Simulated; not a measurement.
# Single-point calculation, with input and output: MgO

System: MgO (Cmcm, 4 atoms in the cell).
Method: DFT, PBE, plane waves, PAW, no spin polarisation.

The structure derives from a Materials Project entry. Some settings of this run were made unusual or wrong on purpose. Figures and captions count atoms from 1; the log counts them from 0 in places.

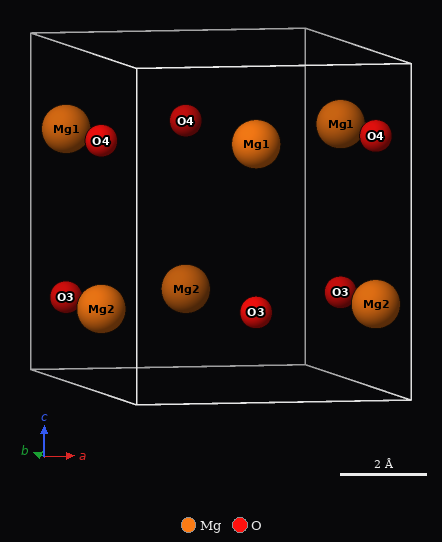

The input geometry (ball-and-stick view of the cell 2 times as large as that of the calculation, set on its symmetry axes, seen at an oblique angle; atoms are numbered from 1 in the order of the input).

Input
```yaml
crystal:
  lattice:
    - [6.58829924, 0.0, 0.0]
    - [-3.29414962, 5.53446548, 0.0]
    - [0.0, 0.0, 7.89535354]
  atoms:
    - { symbol: Mg, position: [0.6666666667, 0.3333333333, 0.75] }
    - { symbol: Mg, position: [0.3333333333, 0.6666666667, 0.25] }
    - { symbol: O, position: [0.6666666667, 0.3333333333, 0.25] }
    - { symbol: O, position: [0.3333333333, 0.6666666667, 0.75] }
basis:
  ecutwfc: 420
kpoints:
  mp_grid: { grid: [6, 6, 6] }
hamiltonian:
  xc: pbe
scf:
  occupations: { method: gaussian, width: 0.05 }
  max_iter: 50
output:
  forces: true
  eigenvalues: true
  stress: true
```

Machine: 1 thread of Intel Xeon @ 2.50GHz (Skylake/Cascade Lake), 189 GiB of memory available, shared host.

Launched with:
```bash
dft run input.yaml --threads 1 --pin off --max-ram 2560MiB --backend cpu --events-out ev --progress --plain --runs-dir out
```

Output
```
Engine: dft, x86_64-unknown-linux-gnu
Pseudopotentials: kind: paw
Pseudopotential: Mg, paw, valence charge 10, recommended cutoff 420 eV (normal), Mg.paw
Pseudopotential: O, paw, valence charge 6, recommended cutoff 420 eV (normal), O.paw
Functional definition: PBE
  parameter kappa = 0.804
  parameter beta = 0.06672455060314922
  exchange = pbe_x(kappa = kappa, mu = beta*pi^2/3)
  correlation = pbe_c(beta = beta)
Crystal: 4 atoms, lattice volume = 287.886 Å³
Basis set: ecut = 420 eV, 5583 PW (Γ), exchange–correlation on 90×90×108 points (8 copies of the dense FFT grid, shifted against one another)
Bands: 20, of which v1, the nominal top of the filled ones, is band 16 counted from 1 (15 counted from 0)
Symmetry: 8 space group operations
Space group: Cmcm (ITA 63), of the structure as read, at distance tolerance 6.6e-5 Å
k-points: 52 of 216
Non-local potential: Mg, projectors of the file, l = 0: 3, l = 1: 2, l = 2: 1
Non-local potential: O, projectors of the file, l = 0: 2, l = 1: 2, l = 2: 1
PAW form: soft (Blöchl's): semilocal exchange-correlation on the pseudo side does not see the compensation charge
PAW one-centre angular grid: Mg, 110 points (default); XC on 64 Gauss nodes
PAW one-centre angular grid: O, 110 points (default); XC on 64 Gauss nodes
Initial density: superposition of atomic densities (neutral atoms: chi_scale 0, normalization atom), corrected by the library's trained network
Initial wavefunctions: pseudopotential atomic-orbital guess
Functional: x = pbe(κ = 0.804, μ = 0.2195149727645171), c = pbe(β = 0.06672455060314922)
SCF iter   1: F=—  HF=-4970.310197 eV  |F-HF|=—  |Δ(HF+E_count)|=         —  Δρ=5.44e-3  dr2=1.91e-1  ethr=1.77e-3  ⟨swp⟩=5.7  Hψ=5079  notcnv=0
preconditioner: auto → LDOS  [insulator: Δε(μ)=0.075 eV  Ē_g=2.307 eV  σ=0.050 eV  W_gap=0.67  n_scr=22 (ndim 8)  ℏωp=7.6 eV  f_vac=0.385  D(μ)=2.64/eV (n_scr^D=8)  ε∞_Penn≈11.8  β→1.0]
SCF iter   2: F=—  HF=-4970.463024 eV  |F-HF|=—  |Δ(HF+E_count)|=   1.53e-1  Δρ=1.93e-2  dr2=2.02e0  ethr=5.97e-4  ⟨swp⟩=2.9  Hψ=2063  notcnv=0  recentre
SCF iter   3: F=—  HF=-4970.313005 eV  |F-HF|=—  |Δ(HF+E_count)|=   1.50e-1  Δρ=1.15e-3  dr2=8.75e-3  ethr=5.97e-4  ⟨swp⟩=2.6  Hψ=1579  notcnv=0
SCF iter   4: F=—  HF=-4970.318633 eV  |F-HF|=—  |Δ(HF+E_count)|=   5.63e-3  Δρ=6.98e-4  dr2=4.56e-4  ethr=2.73e-5  ⟨swp⟩=2.0  Hψ=1976  notcnv=0
SCF iter   5: F=—  HF=-4970.318710 eV  |F-HF|=—  |Δ(HF+E_count)|=   7.71e-5  Δρ=1.66e-4  dr2=8.26e-5  ethr=1.42e-6  ⟨swp⟩=2.1  Hψ=1286  notcnv=0
SCF iter   6: F=—  HF=-4970.318751 eV  |F-HF|=—  |Δ(HF+E_count)|=   4.17e-5  Δρ=3.83e-5  dr2=5.91e-6  ethr=2.58e-7  ⟨swp⟩=2.1  Hψ=1177  notcnv=0
SCF iter   7: F=—  HF=-4970.318752 eV  |F-HF|=—  |Δ(HF+E_count)|=   3.61e-7  Δρ=1.63e-5  dr2=9.91e-7  ethr=1.85e-8  ⟨swp⟩=1.0  Hψ=1040  notcnv=0
SCF iter   8: F=-4970.318752 eV  HF=-4970.318752 eV  |F-HF|=2.55e-9  |Δ(HF+E_count)|=  3.09e-10  Δρ=2.36e-6  dr2=6.35e-9  ethr=3.13e-10  ⟨swp⟩=3.6  Hψ=3702  notcnv=0
SCF 1 converged in 8 iterations: F = -4970.318752 eV  dr2 = 6.35e-9
  greatest PAW one-centre occupation: 1.000 electrons in one spin orbital (limit 2), on the Mg atom at site 1 (counted from 0), in its partial waves of l = 0
```

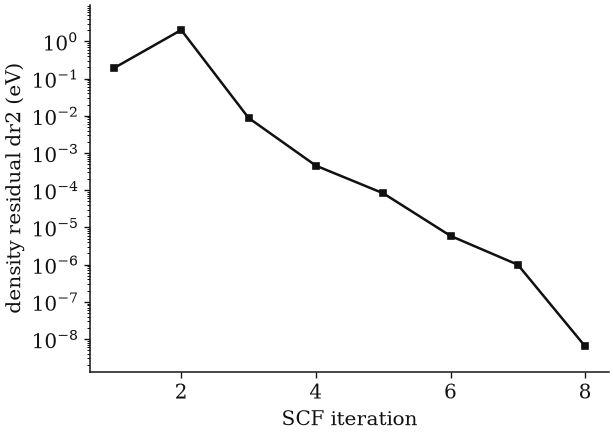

Convergence of the self-consistent field: density residual dr2 against the SCF iteration. The residual comes down, with one marked jump up, by a factor of about 10, at step 2.

```
SCF converged after 8 iterations
Free energy (F): -4970.318752 eV
Harris-Foulkes:  -4970.318752 eV  (|F-HF|=2.55e-9)
Internal energy: -4970.314632 eV  (E = F + TS)
E sigma→0 (E₀):  -4970.316692 eV
Entropy (-TS):   -0.004120 eV (-1.030 meV/atom)
Fermi energy:    -2.917797 eV
--- Per-component energies (eV) ---
  E_band       = -996.773956
  E_kinetic    = 474.938203
  E_local      = -5408.703466  (includes V_loc(G=0)·N_el)
  E_nonlocal   = 290.796236
  E_hartree    = 2011.357120
  E_xc         = -191.836704
  E_vxc        = -244.316912  (∫ρ·V_xc dr)
  E_paw        = -901.648145  (= ΣΔE_a)
  E_vpaw       = -132.207968  (= ΣTr[D̂ρ^β])
  E_aug_tail   = 0.004478  (compensation charges beyond the density's cutoff)
  E_ewald      = -1245.222354
  E_smearing   = -0.004120  (= −TS)
  E_closure    = -0.000000  (closes the sum)
  Σ components = -4970.318752   (vs F -4970.318752, Δ=0.00e0)
--- Forces (eV/Å), atoms counted from 1 ---
  atom   1  Mg     0.00000000    -0.10188831     0.00000000
  atom   2  Mg     0.00000000     0.10188831     0.00000000
  atom   3  O      0.00000000    -0.09078927     0.00000000
  atom   4  O      0.00000000     0.09078927     0.00000000
  max |Σ_I F_I| component: 0.00e0 eV/Å
--- Stress (GPa, compression-positive) ---
       -3.854445       0.000000       0.000000
        0.000000      -4.006958       0.000000
        0.000000       0.000000      -3.781936
  P = ⅓ Tr σ = -3.8811 GPa (-38.811 kbar)
--- Band table (eV; the first three rows and the last of 52) ---
  k-point 0: bands = ["-80.3967", "-80.3967", "-47.1582", "-47.1582", "-47.1573", "-47.1573", "-47.1549", "-47.1549", "-17.5804", "-17.5769", "-3.5832", "-3.1986", "-3.0985", "-3.0883", "-3.0329", "-3.0176", "-2.9672", "-2.8172", "0.5111", "1.2175"]
  k-point 1: bands = ["-80.3967", "-80.3967", "-47.1582", "-47.1582", "-47.1573", "-47.1573", "-47.1549", "-47.1549", "-17.5802", "-17.5771", "-3.6014", "-3.3098", "-3.0939", "-3.0833", "-3.0339", "-3.0221", "-2.8994", "-2.7198", "0.5281", "1.2319"]
  k-point 2: bands = ["-80.3967", "-80.3967", "-47.1582", "-47.1582", "-47.1573", "-47.1573", "-47.1549", "-47.1549", "-17.5795", "-17.5777", "-3.6162", "-3.4702", "-3.0806", "-3.0698", "-3.0451", "-3.0344", "-2.7535", "-2.6144", "0.6385", "1.2736"]
  k-point 51: bands = ["-80.3967", "-80.3967", "-47.1582", "-47.1582", "-47.1573", "-47.1573", "-47.1549", "-47.1549", "-17.5783", "-17.5783", "-3.7260", "-3.7260", "-3.1016", "-3.1016", "-2.9876", "-2.9876", "-2.2838", "-2.2838", "0.1626", "0.1626"]
```

What the run reported

```json
{"quantity": "outcome", "value": "converged"}
{"quantity": "space group (tolerance 0.01 Å)", "value": "Cmcm (63)"}
{"quantity": "electrons treated", "value": "32"}
{"quantity": "free energy", "value": "−4970.3188 eV"}
{"quantity": "Fermi energy", "value": "−2.918 eV"}
{"quantity": "gap on the k-point mesh", "value": "none (metallic)"}
{"quantity": "pressure", "value": "−3.88 GPa"}
{"quantity": "largest force (length of the vector)", "value": "0.102 eV/Å"}
{"quantity": "wall time", "value": "22 s"}
{"quantity": "peak memory", "value": "0.58 GiB"}
```

A setting was made wrong on purpose: a lattice typed in bohr (`crystal.lattice`). Numbers in bohr are read as ångström, so the cell is 1.89 times too large and the atoms hardly bond. The run converged all the same; its numbers are those of the faulty input and shouldn't be used.
